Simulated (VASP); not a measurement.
# Lattice of CaF2 (Fluorite) across functionals and dispersion corrections, part 2 of 3

How close do the usual functionals, with and without dispersion, come to the cell of CaF2 (Fluorite)? LASPH is on for some levels and off for others; the table marks which. The start is a cell from a database of measured crystal structures.

VASP 6.6.1, plane waves and PAW; the level of theory is named at each step.

So far. Step 2 (Relaxation with LDA): It ends with forces that vanish by symmetry and a pressure of -0.05 GPa. The volume lies -6.8 % from that of the database's start, which holds the thermal and zero-point expansion of its experiment. LDA is known to overbind. The conventional cell has a = 5.336 Å.

## Step 3: Relaxation with PBE

This step: PBE; plane waves and PAW (Ca_sv, F) (VASP 6.6.1).

PBE, the usual starting point, adds the gradient of the density.

INCAR

```
SYSTEM = CaF2
PREC = Accurate
ENCUT = 560
EDIFF = 1E-06
NELM = 100
ISMEAR = -1
SIGMA = 0.05
LREAL = .FALSE.
ALGO = Normal
GGA = PE
NBANDS = 18
LORBIT = 11
LWAVE = .FALSE.
LCHARG = .FALSE.
KPAR = 4
IBRION = 2
NSW = 60
ISIF = 3
EDIFFG = -0.01
```

POSCAR

```
CaF2
1.0
    0.0000000000      2.7310000000      2.7310000000
    2.7310000000      0.0000000000      2.7310000000
    2.7310000000      2.7310000000      0.0000000000
Ca F
1 2
Direct
    0.0000000000      0.0000000000      0.0000000000
    0.2500000000      0.2500000000      0.2500000000
    0.7500000000      0.7500000000      0.7500000000
```

KPOINTS

```
Automatic mesh
0
Gamma
8 8 8
0 0 0
```

PAW data sets: Ca_sv and F (PBE family, release 64).

On the command line:

```
$ mpirun -np 4 vasp_std
```

Numbers of over 12 decimals in the logs are rounded to 6 here.

Log:

```text
[banner, memory and clock lines left out]
running    4 mpi-ranks, on    1 nodes
 distrk:  each k-point on    1 cores,    4 groups
 distr:  one band on    1 cores,    1 groups

 POSCAR found type information on POSCAR CaF
 POSCAR found :  2 types and       3 ions
 LDA part: xc-table for (Slater+PW92), standard interpolation
 POSCAR, INCAR and KPOINTS ok, starting setup
 FFT: planning ... GRIDC
 FFT: planning ... GRID_SOFT
 FFT: planning ... GRID
 WAVECAR not read
 entering main loop
       N       E                     dE             d eps       ncg     rms          rms(c)
DAV:   1     0.231180090400E+03    0.23118E+03   -0.14151E+04  1044   0.143E+03
DAV:   2    -0.749933009150E+01   -0.23868E+03   -0.23057E+03  1292   0.374E+02
DAV:   3    -0.182391549710E+02   -0.10740E+02   -0.10717E+02  1146   0.868E+01
DAV:   4    -0.186299787564E+02   -0.39082E+00   -0.39043E+00  1684   0.125E+01
DAV:   5    -0.186330751653E+02   -0.30964E-02   -0.30963E-02  1180   0.125E+00    0.801E+00
DAV:   6    -0.173050240625E+02    0.13281E+01   -0.60582E+00  1078   0.170E+01    0.306E+00
DAV:   7    -0.173070516213E+02   -0.20276E-02   -0.15357E-01  1260   0.361E+00    0.170E+00
DAV:   8    -0.173260323953E+02   -0.18981E-01   -0.39006E-02  1196   0.217E+00    0.185E-01
DAV:   9    -0.173295076331E+02   -0.34752E-02   -0.76859E-03  1328   0.635E-01    0.137E-01
DAV:  10    -0.173302447448E+02   -0.73711E-03   -0.13539E-03  1132   0.294E-01    0.182E-02
DAV:  11    -0.173302676203E+02   -0.22875E-04   -0.58677E-05  1404   0.655E-02    0.111E-02
DAV:  12    -0.173302735304E+02   -0.59101E-05   -0.14966E-05  1300   0.363E-02    0.414E-03
DAV:  13    -0.173302733811E+02    0.14936E-06   -0.44087E-06  1310   0.175E-02
   1 F= -.17330273E+02 E0= -.17330273E+02  d E =-.173303E+02
 curvature:   0.00 expect dE= 0.000E+00 dE for cont linesearch  0.000E+00
 trial: gam= 0.00000 g(F)=  0.895E-48 g(S)=  0.206E-01 ort = 0.000E+00 (trialstep = 0.100E+01)
 search vector abs. value=  0.206E-01
 bond charge predicted
       N       E                     dE             d eps       ncg     rms          rms(c)
DAV:   1    -0.175581833230E+02   -0.22791E+00   -0.49092E+00  1210   0.209E+01    0.358E+00
DAV:   2    -0.173611699619E+02    0.19701E+00   -0.88000E-01  1150   0.718E+00    0.921E-01
DAV:   3    -0.173419212291E+02    0.19249E-01   -0.35495E-02  1514   0.220E+00    0.385E-01
DAV:   4    -0.173390638617E+02    0.28574E-02   -0.19718E-02  1606   0.104E+00    0.129E-01
DAV:   5    -0.173391033882E+02   -0.39526E-04   -0.28740E-04  1164   0.160E-01    0.128E-01
DAV:   6    -0.173392675313E+02   -0.16414E-03   -0.82618E-05  1796   0.546E-02    0.112E-01
DAV:   7    -0.173396082298E+02   -0.34070E-03   -0.84748E-04  1804   0.232E-01    0.696E-02
DAV:   8    -0.173396157420E+02   -0.75122E-05   -0.52401E-05  1192   0.653E-02    0.317E-02
DAV:   9    -0.173396148587E+02    0.88332E-06   -0.49026E-05  1188   0.557E-02    0.115E-02
DAV:  10    -0.173396135055E+02    0.13532E-05   -0.29234E-06  1198   0.153E-02    0.288E-03
DAV:  11    -0.173396130940E+02    0.41147E-06   -0.14106E-07   542   0.388E-03
   2 F= -.17339613E+02 E0= -.17339613E+02  d E =-.933971E-02
 trial-energy change:   -0.009340  1 .order   -0.009648   -0.020574    0.001278
 step:   0.9365(harm=  0.9415)  dis= 0.00000  next Energy=   -17.339654 (dE=-0.938E-02)
 bond charge predicted
       N       E                     dE             d eps       ncg     rms          rms(c)
DAV:   1    -0.173405193448E+02   -0.90584E-03   -0.19626E-02  1206   0.132E+00    0.230E-01
DAV:   2    -0.173397112942E+02    0.80805E-03   -0.36457E-03  1116   0.462E-01    0.581E-02
DAV:   3    -0.173396336964E+02    0.77598E-04   -0.14721E-04  1500   0.140E-01    0.244E-02
DAV:   4    -0.173396233822E+02    0.10314E-04   -0.76232E-05  1620   0.656E-02    0.814E-03
DAV:   5    -0.173396237153E+02   -0.33301E-06   -0.11133E-06   940   0.101E-02
   3 F= -.17339624E+02 E0= -.17339624E+02  d E =-.935033E-02
 curvature:  -0.47 expect dE=-0.791E-07 dE for cont linesearch -0.791E-07
 trial: gam=-0.00286 g(F)=  0.168E-48 g(S)=  0.169E-06 ort = 0.590E-04 (trialstep = 0.987E+00)
 search vector abs. value=  0.101E-09
 reached required accuracy - stopping structural energy minimisation
```

Wall time 9.4 s (4 MPI ranks of AMD EPYC 9R45, shared host); peak memory 0.63 GiB.

From OUTCAR (step 3):

```text
The static configuration has the point symmetry O_h .

 Found     29 irreducible k-points:

   NELECT =      24.0000    total number of electrons

 E-fermi :  -0.0973

 k-point     1 :       0.0000    0.0000    0.0000
  band No.  band energies     occupation
    ...
      8      -3.1410      2.00000
      9      -3.1410      2.00000
     10      -1.3727      2.00000
     11      -1.3726      2.00000
     12      -1.3726      2.00000
     13       5.9851      0.00000
     14       7.9255      0.00000
     15       7.9255      0.00000
     16       9.8732      0.00000
     17       9.8732      0.00000
    ...

 k-point     2 :       0.1250    0.0000    0.0000
  band No.  band energies     occupation
    ...
      8      -3.0742      2.00000
      9      -3.0223      2.00000
     10      -1.5475      2.00000
     11      -1.4412      2.00000
     12      -1.4412      2.00000
     13       6.3789      0.00000
     14       7.9553      0.00000
     15       7.9553      0.00000
     16       9.7304      0.00000
     17       9.8365      0.00000
    ...

  Total        0.0018732      0.0018732      0.0018732      0.0000000     -0.0000000     -0.0000000
  in kB        0.0715409      0.0715409      0.0715409      0.0000000     -0.0000000     -0.0000000
  external PRESSURE =       0.0715409 kB  Pullay stress =       0.0000000 kB

  energy-cutoff  :      560.00
  volume of cell :       41.95
      direct lattice vectors                 reciprocal lattice vectors
     0.000000000  2.757858116  2.757858116    -0.181300117  0.181300117  0.181300117
     2.757858116  0.000000000  2.757858116     0.181300117 -0.181300117  0.181300117
     2.757858116  2.757858116  0.000000000     0.181300117  0.181300117 -0.181300117

 POSITION                                       TOTAL-FORCE (eV/Angst)
 -----------------------------------------------------------------------------------
      0.00000      0.00000      0.00000        -0.000000      0.000000      0.000000
      1.37893      1.37893      1.37893         0.000000     -0.000000     -0.000000
      4.13679      4.13679      4.13679         0.000000      0.000000      0.000000
 -----------------------------------------------------------------------------------
    total drift:                                0.000000     -0.000000      0.000000

  FREE ENERGIE OF THE ION-ELECTRON SYSTEM (eV)
  ---------------------------------------------------
  free  energy   TOTEN  =       -17.3396237153 eV

  energy  without entropy=      -17.3396237152  energy(sigma->0) =      -17.33962372

 total charge
# of ion       s       p       d       tot
------------------------------------------
    1        2.019   5.866   0.203   8.088
    2        1.731   4.385   0.000   6.116
    3        1.731   4.385   0.000   6.116
--------------------------------------------------
tot          5.480  14.636   0.203  20.319

[... 8 parts as in an earlier step ...]

[... 5 further parts left out ...]
```

Step by step:

| step | energy less that of the first step (eV) | largest force (eV/Å) | pressure (GPa) | volume (Å³) |
| --- | --- | --- | --- | --- |
| 1 | 0.0000 | 0.0000 | 2.57 | 40.74 |
| 2 | -0.0093 | 0.0000 | -0.15 | 42.03 |
| 3 | -0.0094 | 0.0000 | 0.01 | 41.95 |

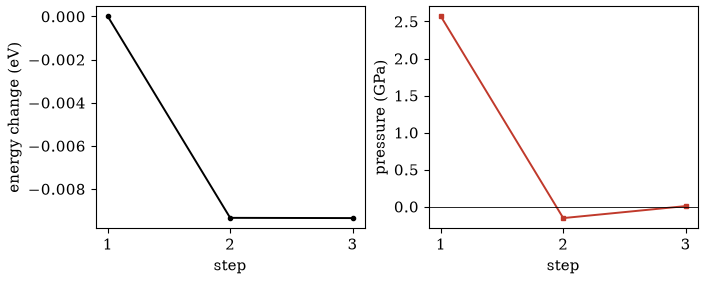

Energy and pressure along the relaxation.

```
conventional cell, symmetrised  before  after  change
                         a (Å)   5.462  5.516  +1.0 %
                         b (Å)   5.462  5.516  +1.0 %
                         c (Å)   5.462  5.516  +1.0 %
              volume (Å³/atom)   13.58  13.98  +3.0 %
```

The relaxed structure:

```xyz
3
Lattice="0.0000 2.7579 2.7579 2.7579 0.0000 2.7579 2.7579 2.7579 0.0000" Properties=species:S:1:pos:R:3 pbc="T T T"
Ca    0.0000    0.0000    0.0000
F     1.3789    1.3789    1.3789
F     4.1368    4.1368    4.1368
```

This step gave:

```
free energy (TOTEN)             : -17.34 eV
Fermi energy                    : -0.0973 eV
pressure                        : 0.007154 GPa
SCF cycles over all ionic steps : 29
gap on the k-mesh               : 7.107 eV
least direct gap on the k-mesh  : 7.358 eV
```

It ends at 13.98 Å³/atom, +3.0 % from the start, with 0.01 GPa left. The conventional cell has a = 5.516 Å.

## Step 4: Relaxation with r2SCAN

This step: r2SCAN; plane waves and PAW (Ca_sv, F) (VASP 6.6.1).

r2SCAN adds the kinetic-energy density, costs more than a GGA and is run with LASPH.

Changes to INCAR since step 3:

```diff
@@ -9,3 +9,4 @@
 ALGO = Normal
-GGA = PE
+METAGGA = R2SCAN
+LASPH = .TRUE.
 NBANDS = 18
```

POSCAR is that of step 3.

KPOINTS is that of step 3.

On the command line:

```
$ mpirun -np 4 vasp_std
```

Log:

```text
[banner, memory and clock lines left out]
running    4 mpi-ranks, on    1 nodes
[...]
[... a notice as in an earlier step ...]

 LDA part: xc-table for (None), standard interpolation
 POSCAR, INCAR and KPOINTS ok, starting setup
[...]
entering main loop
       N       E                     dE             d eps       ncg     rms          rms(c)
DAV:   1     0.224761510102E+03    0.22476E+03   -0.14380E+04  1044   0.146E+03
DAV:   2    -0.219958386868E+02   -0.24676E+03   -0.23863E+03  1274   0.386E+02
DAV:   3    -0.333089480333E+02   -0.11313E+02   -0.11281E+02  1186   0.901E+01
DAV:   4    -0.337623032753E+02   -0.45336E+00   -0.45263E+00  1742   0.133E+01
[...]
DAV:  12    -0.259520965237E+02    0.39684E-04   -0.20001E-04  1252   0.115E-01    0.444E-03
DAV:  13    -0.259520964941E+02    0.29569E-07   -0.11083E-05  1268   0.274E-02    0.471E-03
DAV:  14    -0.259520958084E+02    0.68573E-06   -0.14933E-06   656   0.942E-03
   1 F= -.25952096E+02 E0= -.25952096E+02  d E =-.259521E+02
[...]
N       E                     dE             d eps       ncg     rms          rms(c)
DAV:   1    -0.259624775930E+02   -0.10381E-01   -0.23063E-01  1132   0.467E+00    0.751E-01
DAV:   2    -0.259534814923E+02    0.89961E-02   -0.35505E-02  1104   0.150E+00    0.198E-01
DAV:   3    -0.259526241467E+02    0.85735E-03   -0.14057E-03  1392   0.423E-01    0.791E-02
DAV:   4    -0.259524788584E+02    0.14529E-03   -0.74503E-04  1660   0.230E-01    0.222E-02
DAV:   5    -0.259524801434E+02   -0.12849E-05   -0.10059E-05  1172   0.317E-02    0.213E-02
DAV:   6    -0.259525068212E+02   -0.26678E-04   -0.18713E-05  1674   0.413E-02    0.518E-03
DAV:   7    -0.259525112005E+02   -0.43793E-05   -0.27663E-06  1556   0.107E-02    0.333E-03
DAV:   8    -0.259525127768E+02   -0.15762E-05   -0.11186E-07   588   0.300E-03    0.194E-03
DAV:   9    -0.259525128758E+02   -0.99004E-07   -0.14815E-07   528   0.350E-03
   2 F= -.25952513E+02 E0= -.25952513E+02  d E =-.417067E-03
 trial-energy change:   -0.000417  1 .order   -0.000421   -0.000943    0.000101
 step:   0.9030(harm=  0.9030)  dis= 0.00000  next Energy=   -25.952522 (dE=-0.426E-03)
 reached required accuracy - stopping structural energy minimisation
```

Run time: 32 s. Hardware: 4 MPI ranks; peak memory 0.65 GiB.

OUTCAR, selected parts (step 4):

```text
  Total        0.0150284      0.0150284      0.0150284      0.0000000      0.0000000      0.0000000
  in kB        0.5950611      0.5950611      0.5950611      0.0000000      0.0000000      0.0000000
  external PRESSURE =       0.5950611 kB  Pullay stress =       0.0000000 kB

 POSITION                                       TOTAL-FORCE (eV/Angst)
 -----------------------------------------------------------------------------------
      2.72486      5.44972      2.72486        -0.000000      0.000000     -0.000000
      1.36243      1.36243      1.36243         0.000000     -0.000000      0.000000
      4.08729      4.08729      4.08729        -0.000000      0.000000     -0.000000
 -----------------------------------------------------------------------------------
    total drift:                               -0.000000     -0.000000      0.000000

  FREE ENERGIE OF THE ION-ELECTRON SYSTEM (eV)
  ---------------------------------------------------
  free  energy   TOTEN  =       -25.9525128758 eV

  energy  without entropy=      -25.9525128757  energy(sigma->0) =      -25.95251288

[... 2 parts as in an earlier step ...]

[... 2 further parts left out ...]
[key lines of the parts left out:]
E-fermi :  -0.4288
```

The PAW data sets were made with PBE, which is usual practice but a small mismatch for other functionals.

The steps of the relaxation:

| step | energy less that of the first step (eV) | largest force (eV/Å) | pressure (GPa) | volume (Å³) |
| --- | --- | --- | --- | --- |
| 1 | 0.0000 | 0.0000 | -0.55 | 40.74 |
| 2 | -0.0004 | 0.0000 | 0.06 | 40.46 |

```csv
"conventional cell, symmetrised",before,after,change
a (Å),5.462,5.450,-0.2 %
b (Å),5.462,5.450,-0.2 %
c (Å),5.462,5.450,-0.2 %
volume (Å³/atom),13.58,13.49,-0.7 %
```

Final coordinates:

```xyz
3
Lattice="0.0000 2.7249 2.7249 2.7249 0.0000 2.7249 2.7249 2.7249 0.0000" Properties=species:S:1:pos:R:3 pbc="T T T"
Ca    0.0000    0.0000    0.0000
F     1.3624    1.3624    1.3624
F     4.0873    4.0873    4.0873
```

It ends at 13.49 Å³/atom, -0.7 % from the start, with 0.06 GPa left. The conventional cell has a = 5.450 Å.

## Step 5: Relaxation with PBE + D3(BJ)

This step: PBE with D3(BJ); plane waves and PAW (Ca_sv, F) (VASP 6.6.1).

A dispersion term adds the long-range attraction that semilocal functionals lack. D3 with Becke-Johnson damping keeps a finite attraction at short range.

Changes to INCAR since step 4:

```diff
@@ -9,4 +9,4 @@
 ALGO = Normal
-METAGGA = R2SCAN
-LASPH = .TRUE.
+GGA = PE
+IVDW = 12
 NBANDS = 18
```

POSCAR is that of step 4.

KPOINTS is that of step 4.

On the command line:

```
$ mpirun -np 4 vasp_std
```

Log:

```text
[... set-up lines as in an earlier step ...]
 entering main loop
       N       E                     dE             d eps       ncg     rms          rms(c)
[... 13 cycles as in an earlier step ...]
   1 F= -.17799911E+02 E0= -.17799911E+02  d E =-.177999E+02
[...]
N       E                     dE             d eps       ncg     rms          rms(c)
DAV:   1    -0.173513116101E+02   -0.21038E-01   -0.36692E-01  1202   0.573E+00    0.984E-01
DAV:   2    -0.173365140899E+02    0.14798E-01   -0.65845E-02  1150   0.197E+00    0.253E-01
DAV:   3    -0.173350808382E+02    0.14333E-02   -0.26874E-03  1484   0.602E-01    0.106E-01
DAV:   4    -0.173348715231E+02    0.20932E-03   -0.15110E-03  1612   0.287E-01    0.359E-02
DAV:   5    -0.173348744550E+02   -0.29319E-05   -0.21355E-05  1170   0.440E-02    0.353E-02
DAV:   6    -0.173348985069E+02   -0.24052E-04   -0.25627E-05  1772   0.283E-02    0.242E-02
DAV:   7    -0.173349026988E+02   -0.41919E-05   -0.26381E-05  1572   0.488E-02    0.117E-02
DAV:   8    -0.173349024716E+02    0.22716E-06   -0.21276E-06  1112   0.137E-02
   2 F= -.17800483E+02 E0= -.17800483E+02  d E =-.572459E-03
 trial-energy change:   -0.000572  1 .order   -0.000596   -0.001532    0.000340
 step:   0.8067(harm=  0.8184)  dis= 0.00000  next Energy=   -17.800516 (dE=-0.605E-03)
[...]
N       E                     dE             d eps       ncg     rms          rms(c)
DAV:   1    -0.173347389969E+02    0.16370E-03   -0.13429E-02  1208   0.110E+00    0.189E-01
DAV:   2    -0.173341905976E+02    0.54840E-03   -0.24062E-03  1128   0.378E-01    0.496E-02
DAV:   3    -0.173341349976E+02    0.55600E-04   -0.10183E-04  1536   0.116E-01    0.204E-02
DAV:   4    -0.173341274990E+02    0.74987E-05   -0.50376E-05  1620   0.536E-02    0.637E-03
DAV:   5    -0.173341279797E+02   -0.48077E-06   -0.69250E-07   768   0.843E-03
   3 F= -.17800489E+02 E0= -.17800489E+02  d E =-.578352E-03
[...]
reached required accuracy - stopping structural energy minimisation
```

It took 8.4 s on 4 MPI ranks; peak memory 0.68 GiB; 32 s of CPU time.

Parts of OUTCAR (step 5):

```text
 Edisp (eV)   -0.46558

 Edisp (eV)   -0.46636

  Total       0.00356     0.00356     0.00356     0.00000     0.00000     0.00000
  in kB       0.13902     0.13902     0.13902     0.00000     0.00000     0.00000
  external pressure =        0.14 kB  Pullay stress =        0.00 kB

 POSITION                                       TOTAL-FORCE (eV/Angst)
 -----------------------------------------------------------------------------------
      0.00000      0.00000      0.00000        -0.000000     -0.000000      0.000000
      1.36866      1.36866      1.36866        -0.000000     -0.000000     -0.000000
      4.10597      4.10597      4.10597         0.000000      0.000000      0.000000
 -----------------------------------------------------------------------------------
    total drift:                                0.000000     -0.000000      0.000000

  FREE ENERGIE OF THE ION-ELECTRON SYSTEM (eV)
  ---------------------------------------------------
  free  energy   TOTEN  =       -17.8004891230 eV

  energy  without entropy=      -17.8004891230  energy(sigma->0) =      -17.80048912

[... 2 parts as in an earlier step ...]

[... 2 further parts left out ...]
[key lines of the parts left out:]
E-fermi :   0.1763
```

The steps of the relaxation:

| step | energy less that of the first step (eV) | largest force (eV/Å) | pressure (GPa) | volume (Å³) |
| --- | --- | --- | --- | --- |
| 1 | 0.0000 | 0.0000 | 0.70 | 40.74 |
| 2 | -0.0006 | 0.0000 | -0.15 | 41.09 |
| 3 | -0.0006 | 0.0000 | 0.01 | 41.02 |

| conventional cell, symmetrised | before | after | change |
| --- | --- | --- | --- |
| a (Å) | 5.462 | 5.475 | +0.2 % |
| b (Å) | 5.462 | 5.475 | +0.2 % |
| c (Å) | 5.462 | 5.475 | +0.2 % |
| volume (Å³/atom) | 13.58 | 13.67 | +0.7 % |

Final coordinates:

```xyz
3
Lattice="0.0000 2.7373 2.7373 2.7373 0.0000 2.7373 2.7373 2.7373 0.0000" Properties=species:S:1:pos:R:3 pbc="T T T"
Ca    0.0000    0.0000    0.0000
F     1.3687    1.3687    1.3687
F     4.1060    4.1060    4.1060
```

It ends at 13.67 Å³/atom, +0.7 % from the start, with 0.01 GPa left. The conventional cell has a = 5.475 Å. Against plain PBE, the dispersion term moves a by -0.7 %.

[end of part 2 of 3]

[Lines on the potential files, build, host, timing and source positions are cut from VASP's logs without a mark.]

[Logs are printed without paths, hosts, clocks, repeated set-up lines and the standing remarks that a program may print on its own settings, such as how far it seeks lower states.]

[Hosts, paths, dates, database ids (printed as entryN), source tags and the programs' standing remarks are cut or masked in the printed files.]

[A measured line is paired with the nearest computed mode of its activity, which favours agreement.]

[In band tables of VASP the shares of atoms and orbitals are scaled to a sum of 1 inside the atoms' spheres.]
